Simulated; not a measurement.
Single-point calculation of KAgF$_{2}$

- system: KAgF$_{2}$ (8 atoms in the cell)
- method: DFT PBE, scalar-relativistic, plane waves, PAW, no spin polarisation

The structure was made by a generator, so it may or may not be a known phase.

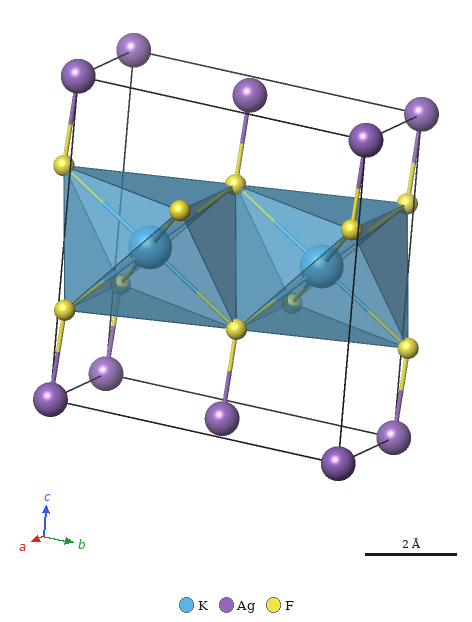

*The structure as given in the input (polyhedral view of the cell of the calculation, seen slightly off an axis; polyhedra are completed across the faces of the cell). An atom can appear more than once, as a periodic image.*

### Key numbers

- outcome: converged
- space group (tolerance 0.01 Å): R-3m (166)
- electrons treated: 84
- free energy: −21493.9074 eV
- Fermi energy: 3.652 eV
- gap on the k-point mesh: 2.63 eV
- pressure: 0.01 GPa
- largest force (length of the vector): 0.004 eV/Å
- hardware: 1 thread of Intel Xeon @ 2.70GHz, 189 GiB of memory available, shared host
- wall time: 7.5 s
- peak memory: 0.47 GiB

### Input file
```yaml
crystal:
  lattice:
    - [1.9697816424, -3.4117618844, 0.0]
    - [-5.9093449271, -3.4117618844, 0.0]
    - [0.0, 2.2745079229, -6.8870983347]
  atoms:
    - { symbol: K, position: [0.25, 0.75, 0.5] }
    - { symbol: K, position: [0.75, 0.25, 0.5] }
    - { symbol: Ag, position: [0.5, 0.5, 0.0] }
    - { symbol: Ag, position: [0.0, 0.0, 0.0] }
    - { symbol: F, position: [0.6491779475, 0.5497259825, 0.2983558949] }
    - { symbol: F, position: [0.1491779475, 0.0497259825, 0.2983558949] }
    - { symbol: F, position: [0.8508220525, 0.9502740175, 0.7016441051] }
    - { symbol: F, position: [0.3508220525, 0.4502740175, 0.7016441051] }
basis:
  ecutwfc: 420
kpoints:
  mp_grid: { grid: [4, 2, 4] }
hamiltonian:
  xc: pbe
scf:
  occupations: { method: gaussian, width: 0.1 }
  lower_state_search: "off"
output:
  forces: true
  stress: true
  eigenvalues: true
```

Run as:
```bash
dft run input.yaml --threads 1 --pin off --max-ram 2560MiB --backend cpu --events-out ev --progress --plain --runs-dir out
```

### Output
```
Engine: dft, x86_64-unknown-linux-gnu
Pseudopotentials: kind: paw
Pseudopotential: K, paw, valence charge 9, recommended cutoff 420 eV (normal), K.paw
Pseudopotential: Ag, paw, valence charge 19, recommended cutoff 420 eV (normal), Ag.paw
Pseudopotential: F, paw, valence charge 7, recommended cutoff 420 eV (normal), F.paw
Functional definition: PBE
  parameter kappa = 0.804
  parameter beta = 0.06672455060314922
  exchange = pbe_x(kappa = kappa, mu = beta*pi^2/3)
  correlation = pbe_c(beta = beta)
Crystal: 8 atoms, lattice volume = 185.137 Å³
Basis set: ecut = 420 eV, 3609 PW (Γ), exchange–correlation on 54×96×100 points (8 copies of the dense FFT grid, shifted against one another)
Bands: 51, of which v1, the nominal top of the filled ones, is band 42 counted from 1 (41 counted from 0)
Symmetry: 8 space group operations
Space group: R-3m (ITA 166), of the structure as read, at distance tolerance 5.7e-5 Å
k-points: 14 of 32
Non-local potential: K, projectors of the file, l = 0: 3, l = 1: 2, l = 2: 2
Non-local potential: Ag, projectors of the file, l = 0: 3, l = 1: 2, l = 2: 2, l = 3: 1
Non-local potential: F, projectors of the file, l = 0: 2, l = 1: 2, l = 2: 1
PAW form: soft (Blöchl's): semilocal exchange-correlation on the pseudo side does not see the compensation charge
PAW one-centre angular grid: K, 110 points (default); XC on 64 Gauss nodes
PAW one-centre angular grid: Ag, 590 points (default); XC on 64 Gauss nodes
PAW one-centre angular grid: F, 110 points (default); XC on 64 Gauss nodes
Initial density: superposition of atomic densities (neutral atoms: chi_scale 0, normalization atom), corrected by the library's trained network
Initial wavefunctions: pseudopotential atomic-orbital guess
Functional: x = pbe(κ = 0.804, μ = 0.2195149727645171), c = pbe(β = 0.06672455060314922)
SCF iter   1: F=—  HF=-21493.907118 eV  |F-HF|=—  |Δ(HF+E_count)|=         —  Δρ=2.51e-3  dr2=7.71e-3  ethr=1.77e-3  ⟨swp⟩=6.9  Hψ=2719  notcnv=0  defer=6
preconditioner: auto → Resta (q_TF=auto, 2.392 Å⁻¹)  ε∞=3.8  [insulator: Δε(μ)=2.658 eV  Ē_g=13.143 eV  σ=0.100 eV  W_gap=1.00  n_scr=46 (ndim 8)  ℏωp=21.8 eV  f_vac=0.269  D(μ)=0.00/eV (n_scr^D=0)  ε∞_Penn≈3.8]
SCF iter   2: F=—  HF=-21493.907968 eV  |F-HF|=—  |Δ(HF+E_count)|=   8.50e-4  Δρ=1.07e-3  dr2=8.63e-4  ethr=9.18e-6  ⟨swp⟩=2.7  Hψ=1261  notcnv=0  defer=12
SCF iter   3: F=—  HF=-21493.907954 eV  |F-HF|=—  |Δ(HF+E_count)|=   1.35e-5  Δρ=5.02e-4  dr2=2.64e-4  ethr=1.03e-6  ⟨swp⟩=2.3  Hψ=1115  notcnv=0  defer=4
automatic band count: iteration 3 solves 50 bands in place of 51: the levels show a gap, and the empty bands left out lie too high to hold charge; the band table lists the bands solved (type scf.n_extra_bands for more)
SCF iter   4: F=—  HF=-21493.907971 eV  |F-HF|=—  |Δ(HF+E_count)|=   1.62e-5  Δρ=2.63e-4  dr2=1.03e-4  ethr=3.14e-7  ⟨swp⟩=2.1  Hψ=948  notcnv=0  defer=4
SCF iter   5: F=—  HF=-21493.907960 eV  |F-HF|=—  |Δ(HF+E_count)|=   1.08e-5  Δρ=4.42e-5  dr2=8.89e-6  ethr=1.22e-7  ⟨swp⟩=2.0  Hψ=891  notcnv=0  defer=4
SCF iter   6: F=—  HF=-21493.907384 eV  |F-HF|=—  |Δ(HF+E_count)|=   5.76e-4  Δρ=2.47e-5  dr2=1.27e-6  ethr=1.06e-8  ⟨swp⟩=2.0  Hψ=1220  notcnv=0  defer=4
SCF iter   7: F=-21493.907384 eV  HF=-21493.907384 eV  |F-HF|=1.97e-8  |Δ(HF+E_count)|=   1.16e-7  Δρ=5.00e-6  dr2=4.81e-8  ethr=1.19e-10  ⟨swp⟩=8.4  Hψ=3300  notcnv=0
SCF 1 converged in 7 iterations: F = -21493.907384 eV  dr2 = 4.81e-8
  greatest PAW one-centre occupation: 1.000 electrons in one spin orbital (limit 2), on the Ag atom at site 3 (counted from 0), in its partial waves of l = 0
```

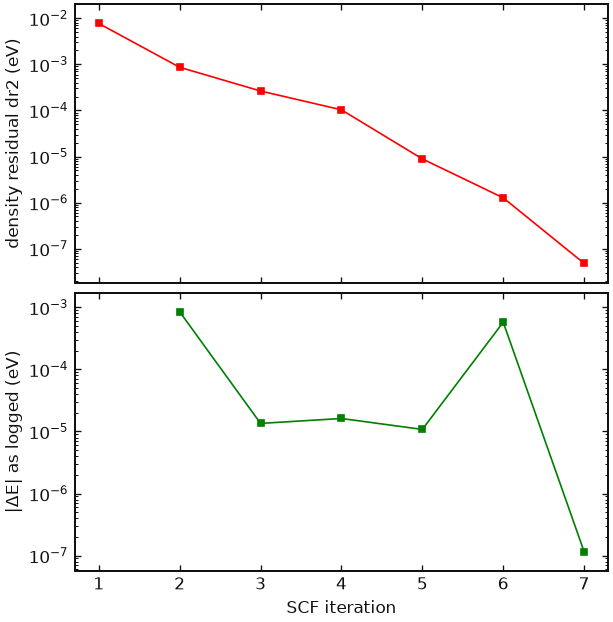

*Convergence of the self-consistent field: density residual dr2 and size of the energy change against the SCF iteration.*

The residual falls at every step.

```
SCF converged after 7 iterations
Free energy (F): -21493.907384 eV
Harris-Foulkes:  -21493.907384 eV  (|F-HF|=1.97e-8)
Internal energy: -21493.907384 eV  (E = F + TS)
E sigma→0 (E₀):  -21493.907384 eV
Fermi energy:    3.652252 eV
--- Per-component energies (eV) ---
  E_band       = -1290.916102
  E_kinetic    = 2387.515369
  E_local      = -11235.600905  (includes V_loc(G=0)·N_el)
  E_nonlocal   = 484.165004
  E_hartree    = 4713.366348
  E_xc         = -956.506777
  E_vxc        = -1204.317087  (∫ρ·V_xc dr)
  E_paw        = -10172.569538  (= ΣΔE_a)
  E_vpaw       = -1149.421475  (= ΣTr[D̂ρ^β])
  E_aug_tail   = 0.008910  (compensation charges beyond the density's cutoff)
  E_ewald      = -6714.285795
  E_smearing   = -0.000000  (= −TS)
  E_closure    = 0.000000  (closes the sum)
  Σ components = -21493.907384   (vs F -21493.907384, Δ=0.00e0)
--- Forces (eV/Å), atoms counted from 1 ---
  atom   1  K      0.00000000     0.00000000     0.00000000
  atom   2  K      0.00000000     0.00000000     0.00000000
  atom   3  Ag     0.00000000     0.00000000     0.00000000
  atom   4  Ag     0.00000000     0.00000000     0.00000000
  atom   5  F      0.00000874     0.00000504    -0.00381577
  atom   6  F      0.00000874     0.00000504    -0.00381577
  atom   7  F     -0.00000874    -0.00000504     0.00381577
  atom   8  F     -0.00000874    -0.00000504     0.00381577
  max |Σ_I F_I| component: 8.67e-19 eV/Å
--- Stress (GPa, compression-positive) ---
        0.040054      -0.002324      -0.000022
       -0.002324       0.042737      -0.000013
       -0.000022      -0.000012      -0.042250
  P = ⅓ Tr σ = 0.0135 GPa (0.135 kbar)
--- Band table (eV; the first three rows and the last of 14) ---
  k-point 0: bands = ["-87.0139", "-87.0138", "-50.5807", "-50.5805", "-50.4979", "-50.4965", "-50.4962", "-50.4960", "-24.8852", "-24.8418", "-18.6231", "-18.5893", "-18.5143", "-18.4897", "-8.4975", "-8.3689", "-8.3446", "-8.3227", "-8.2599", "-8.2599", "-2.1416", "-1.9278", "-0.7029", "-0.5707", "-0.5707", "-0.5118", "-0.5066", "-0.3578", "-0.1742", "0.1285", "0.3334", "0.3335", "0.4590", "0.6080", "0.6080", "0.8839", "0.9840", "1.5778", "1.5779", "1.6178", "1.6524", "2.2894", "4.9638", "6.8151", "7.6065", "9.2632", "10.0096", "10.4840", "11.5790", "12.1905"]
  k-point 1: bands = ["-87.0139", "-87.0138", "-50.5807", "-50.5805", "-50.4979", "-50.4965", "-50.4962", "-50.4960", "-24.8851", "-24.8418", "-18.6091", "-18.6034", "-18.5042", "-18.5003", "-8.4942", "-8.3673", "-8.3444", "-8.3245", "-8.2600", "-8.2600", "-2.0471", "-1.9728", "-0.8120", "-0.5561", "-0.5235", "-0.5168", "-0.5167", "-0.4171", "-0.0558", "0.1958", "0.2277", "0.2278", "0.4577", "0.6081", "0.6081", "0.8839", "0.9990", "1.5710", "1.6293", "1.6342", "1.6342", "2.2792", "5.2178", "6.8415", "7.6000", "8.3382", "10.4957", "10.7881", "11.3205", "12.2904"]
  k-point 2: bands = ["-87.0139", "-87.0138", "-50.5807", "-50.5805", "-50.4979", "-50.4965", "-50.4962", "-50.4961", "-24.8850", "-24.8418", "-18.6144", "-18.5894", "-18.5245", "-18.4894", "-8.4909", "-8.3658", "-8.3443", "-8.3263", "-8.2601", "-8.2601", "-2.0154", "-1.9317", "-0.8759", "-0.7052", "-0.5941", "-0.4474", "-0.4474", "-0.3769", "0.0719", "0.1119", "0.1119", "0.2581", "0.4562", "0.6083", "0.6083", "0.8839", "1.0123", "1.5142", "1.6052", "1.6853", "1.6853", "2.2708", "5.5337", "6.8695", "7.5912", "7.7213", "10.4584", "11.1077", "11.4996", "11.7443"]
  k-point 13: bands = ["-87.0138", "-87.0138", "-50.5805", "-50.5805", "-50.4978", "-50.4978", "-50.4966", "-50.4966", "-24.8418", "-24.8418", "-18.6091", "-18.6091", "-18.5042", "-18.5042", "-8.4942", "-8.4942", "-8.3673", "-8.3673", "-8.3444", "-8.3444", "-1.9728", "-1.9728", "-0.8120", "-0.8120", "-0.5561", "-0.5561", "-0.4171", "-0.4171", "-0.0558", "-0.0558", "0.1958", "0.1958", "0.4576", "0.4576", "0.8839", "0.8839", "1.5710", "1.5710", "1.6293", "1.6293", "2.2792", "2.2792", "6.8416", "6.8416", "7.6000", "7.6000", "10.4957", "10.4957", "11.3206", "11.3206"]
```

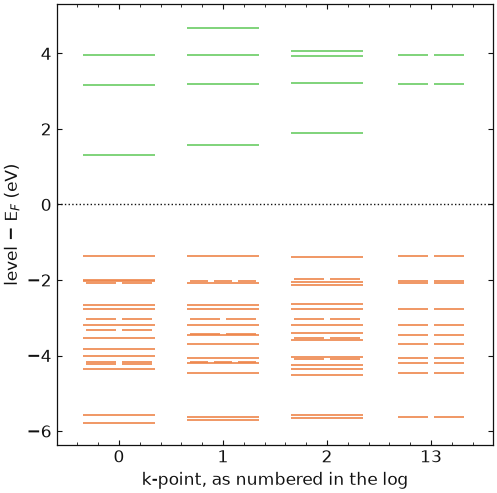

*Kohn–Sham levels near the Fermi level (dotted) at the few k-points that the log prints; levels within 0.02 eV of each other stand side by side.*

Among these points the highest filled and lowest empty levels are 2.67 eV apart; the gap on the full mesh, 2.63 eV, has an edge at a point that isn't printed.
